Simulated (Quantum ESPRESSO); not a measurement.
## Run report: LiRh, single-point calculation

System: LiRh (P-6m2, 2 atoms in the cell).
Method: Kohn-Sham DFT of a periodic cell, r2SCAN, SG15 PBE 1.2, no spin polarisation (Quantum ESPRESSO 7.5).

The structure derives from a Materials Project entry. The volume is scaled by 1.02.

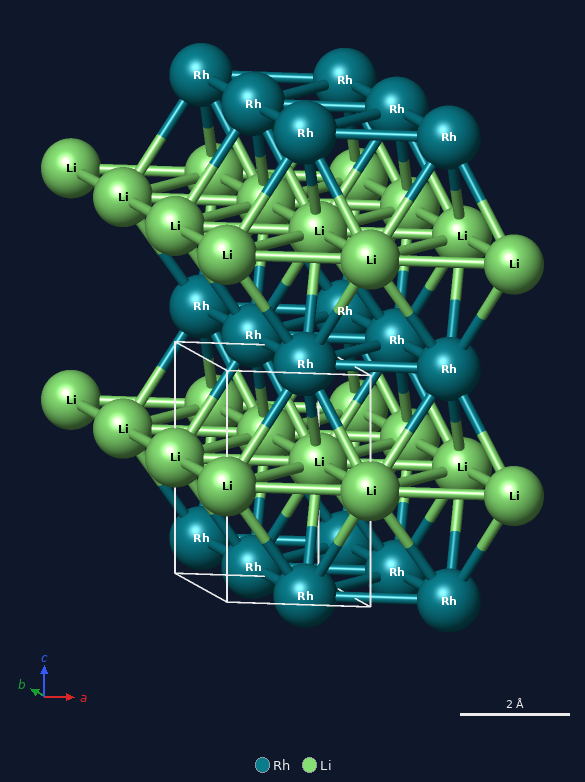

**Figure 1.** The structure (ball-and-stick view of the cell of the calculation, repeated 2 × 3 × 2, seen slightly off an axis).

The input:
```
&CONTROL
  calculation = 'scf'
  prefix = 'pwscf'
  outdir = './tmp'
  pseudo_dir = './pseudo'
  tprnfor = .true.
  tstress = .true.
  disk_io = 'nowf'
/
&SYSTEM
  ibrav = 0
  nat = 2
  ntyp = 2
  ecutwfc = 70
  nbnd = 16
  input_dft = 'r2scan'
  occupations = 'smearing'
  smearing = 'fd'
  degauss = 0.00367493
  nosym = .true.
  nr1 = 36
  nr2 = 36
  nr3 = 48
/
&ELECTRONS
  conv_thr = 1d-08
  electron_maxstep = 120
  mixing_beta = 0.5
/
ATOMIC_SPECIES
Rh   102.9055 Rh_ONCV_PBE-1.2.upf
Li     6.9400 Li_ONCV_PBE-1.2.upf
CELL_PARAMETERS angstrom
   2.6698658758    0.0000000000    0.0000000000
  -1.3349329379    2.3121716731    0.0000000000
   0.0000000000    0.0000000000    4.3552582544
ATOMIC_POSITIONS crystal
Rh     0.6666666667    0.3333333333    0.0000000000
Li     0.0000000000    0.0000000000    0.5000000000
K_POINTS automatic
8 8 4 0 0 0
```

Launch command:
```bash
OMP_NUM_THREADS=1 mpirun -n 2 pw.x -nk 2 -in pw.in > pw.out
```

Output:
```
This program is part of the open-source Quantum ESPRESSO suite
     for quantum simulation of materials; please cite
         "P. Giannozzi et al., J. Phys.:Condens. Matter 21 395502 (2009);
         "P. Giannozzi et al., J. Phys.:Condens. Matter 29 465901 (2017);
         "P. Giannozzi et al., J. Chem. Phys. 152 154105 (2020);
          URL
     in publications or presentations arising from this work. More details at

     IMPORTANT: XC functional enforced from input :
     Exchange-correlation= R2SCAN
                           (   0   0   0   0   0 497 498)
     Any further DFT definition will be discarded
     Please, verify this is what you really want

     K-points division:     npool     =       2
     Subspace diagonalization in iterative solution of the eigenvalue problem:
     a serial algorithm will be used

     G-vector sticks info
     --------------------
     sticks:   dense  smooth     PW     G-vecs:    dense   smooth      PW
     Sum         499     499    163                14401    14401    2779

     Using Slab Decomposition

     bravais-lattice index     =            0
     lattice parameter (alat)  =       5.0453  a.u.
     unit-cell volume          =     181.4346 (a.u.)^3
     number of atoms/cell      =            2
     number of atomic types    =            2
     number of electrons       =        20.00
     number of Kohn-Sham states=           16
     kinetic-energy cutoff     =      70.0000  Ry
     charge density cutoff     =     280.0000  Ry
     scf convergence threshold =      1.0E-08
     mixing beta               =       0.5000
     number of iterations used =            8  plain     mixing
     Exchange-correlation= R2SCAN
                           (   0   0   0   0   0 497 498)

     celldm(1)=   5.045315  celldm(2)=   0.000000  celldm(3)=   0.000000
     celldm(4)=   0.000000  celldm(5)=   0.000000  celldm(6)=   0.000000

     crystal axes: (cart. coord. in units of alat)
               a(1) = (   1.000000   0.000000   0.000000 )
               a(2) = (  -0.500000   0.866025   0.000000 )
               a(3) = (   0.000000   0.000000   1.631265 )

     reciprocal axes: (cart. coord. in units 2 pi/alat)
               b(1) = (  1.000000  0.577350 -0.000000 )
               b(2) = (  0.000000  1.154701  0.000000 )
               b(3) = (  0.000000 -0.000000  0.613021 )

     PseudoPot. # 1 for Rh read from file:
     Rh_ONCV_PBE-1.2.upf
     Pseudo is Norm-conserving, Zval = 17.0
     Generated using ONCVPSP code by D. R. Hamann
     Using radial grid of  602 points,  6 beta functions with:
                l(1) =   0
                l(2) =   0
                l(3) =   1
                l(4) =   1
                l(5) =   2
                l(6) =   2

     PseudoPot. # 2 for Li read from file:
     Li_ONCV_PBE-1.2.upf
     Pseudo is Norm-conserving, Zval =  3.0
     Generated using ONCVPSP code by D. R. Hamann
     Using radial grid of  602 points,  4 beta functions with:
                l(1) =   0
                l(2) =   0
                l(3) =   1
                l(4) =   1

     atomic species   valence    mass     pseudopotential
     Rh               17.00   102.90550     Rh( 1.00)
     Li                3.00     6.94000     Li( 1.00)

     No symmetry found

   Cartesian axes

     site n.     atom                  positions (alat units)
         1        Rh     tau(   1) = (   0.5000000   0.2886751   0.0000000  )
         2        Li     tau(   2) = (   0.0000000   0.0000000   0.8156324  )

     number of k points=   132  Fermi-Dirac smearing, width (Ry)=  0.0037

     Number of k-points >= 100: set verbosity='high' to print them.

     Dense  grid:    14401 G-vectors     FFT dimensions: (  36,  36,  48)

     WARNING: libxc functional with ID  497 depends
      on external parameters: check the user_guide of
      QE if you need to modify them or to check their
      default values.

     WARNING: libxc functional with ID  498 depends
      on external parameters: check the user_guide of
      QE if you need to modify them or to check their
      default values.

     Initial potential from superposition of free atoms

     starting charge      19.8354, renormalised to      20.0000
     Starting wfcs are random

     Self-consistent Calculation

     iteration #  1     ecut=    70.00 Ry     beta= 0.50
     Davidson diagonalization with overlap
     ethr =  1.00E-02,  avg # of iterations =  8.4

     total energy              =    -231.31178978 Ry
     estimated scf accuracy    <      27.47008787 Ry

     iteration #  2     ecut=    70.00 Ry     beta= 0.50
     Davidson diagonalization with overlap
     ethr =  1.00E-02,  avg # of iterations =  1.0

     total energy              =    -231.38873294 Ry
     estimated scf accuracy    <       6.51541766 Ry

     iteration #  3     ecut=    70.00 Ry     beta= 0.50
     Davidson diagonalization with overlap
     ethr =  1.00E-02,  avg # of iterations =  1.0

     total energy              =    -231.38772456 Ry
     estimated scf accuracy    <       0.05777205 Ry

     iteration #  4     ecut=    70.00 Ry     beta= 0.50
     Davidson diagonalization with overlap
     ethr =  2.89E-04,  avg # of iterations =  1.3

     total energy              =    -231.39194494 Ry
     estimated scf accuracy    <       0.00925522 Ry

     iteration #  5     ecut=    70.00 Ry     beta= 0.50
     Davidson diagonalization with overlap
     ethr =  4.63E-05,  avg # of iterations =  1.7

     total energy              =    -231.39240441 Ry
     estimated scf accuracy    <       0.00018730 Ry

     iteration #  6     ecut=    70.00 Ry     beta= 0.50
     Davidson diagonalization with overlap
     ethr =  9.36E-07,  avg # of iterations =  2.9

     total energy              =    -231.39240890 Ry
     estimated scf accuracy    <       0.00001124 Ry

     iteration #  7     ecut=    70.00 Ry     beta= 0.50
     Davidson diagonalization with overlap
     ethr =  5.62E-08,  avg # of iterations =  1.0

     total energy              =    -231.39240937 Ry
     estimated scf accuracy    <       0.00000032 Ry

     iteration #  8     ecut=    70.00 Ry     beta= 0.50
     Davidson diagonalization with overlap
     ethr =  1.61E-09,  avg # of iterations =  1.6

     total energy              =    -231.39240939 Ry
     estimated scf accuracy    <       0.00000017 Ry

     iteration #  9     ecut=    70.00 Ry     beta= 0.50
     Davidson diagonalization with overlap
     ethr =  8.36E-10,  avg # of iterations =  1.0

     End of self-consistent calculation

     Number of k-points >= 100: set verbosity='high' to print the bands.

     the Fermi energy is    12.3257 ev

!    total energy              =    -231.39240939 Ry
     estimated scf accuracy    <          6.0E-09 Ry
     smearing contrib. (-TS)   =      -0.00103336 Ry
     internal energy E=F+TS    =    -231.39137604 Ry

     The total energy is F=E-TS. E is the sum of the following terms:
     one-electron contribution =    -118.45120956 Ry
     hartree contribution      =      65.00856804 Ry
     xc contribution           =     -25.33487136 Ry
     ewald contribution        =    -152.61386316 Ry

     convergence has been achieved in   9 iterations

     Forces acting on atoms (cartesian axes, Ry/au):

     atom    1 type  1   force =     0.00000030    0.00000006   -0.00000084
     atom    2 type  2   force =    -0.00000030   -0.00000006    0.00000084

     Total force =     0.000001     Total SCF correction =     0.000031
     SCF correction compared to forces is large: reduce conv_thr to get better values

     Computing stress (Cartesian axis) and pressure

          total   stress  (Ry/bohr**3)                   (kbar)     P=      -38.87
  -0.00034944   0.00000000   0.00000000          -51.40        0.00        0.00
   0.00000000  -0.00034945   0.00000000            0.00      -51.41        0.00
   0.00000000   0.00000000  -0.00009380            0.00        0.00      -13.80

=------------------------------------------------------------------------------=
   JOB DONE.
=------------------------------------------------------------------------------=
```

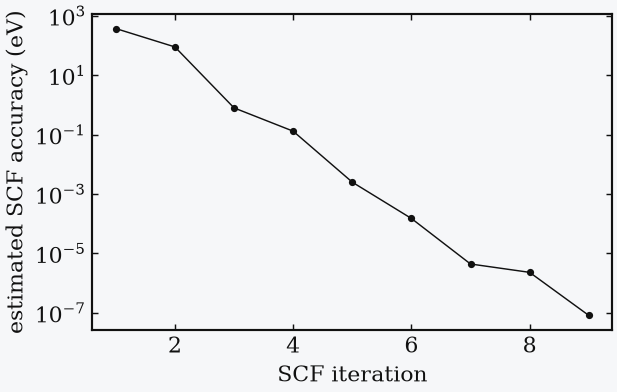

**Figure 2.** Convergence of the self-consistent field: estimated SCF accuracy against the iteration. The field takes 9 iterations in all.

Key numbers:

- outcome: converged
- space group (tolerance 0.01 Å): P-6m2 (187)
- electrons treated: 20
- free energy: −3148.2541 eV
- Fermi energy: 12.326 eV
- gap on the k-point mesh: none (metallic)
- pressure: −3.89 GPa
- largest force (length of the vector): under 0.001 eV/Å
- hardware: 2 threads of AMD EPYC (Zen 5), 32 GiB of memory available, shared host
- wall time: 40 s (CPU time 80 s)
- peak memory: 0.2 GiB

Further notes kept with the run: potentials made for another functional. Notes on the run: SCF correction compared to forces is large. Points of doubt noted for this run: coarse mesh; potentials made for another functional.
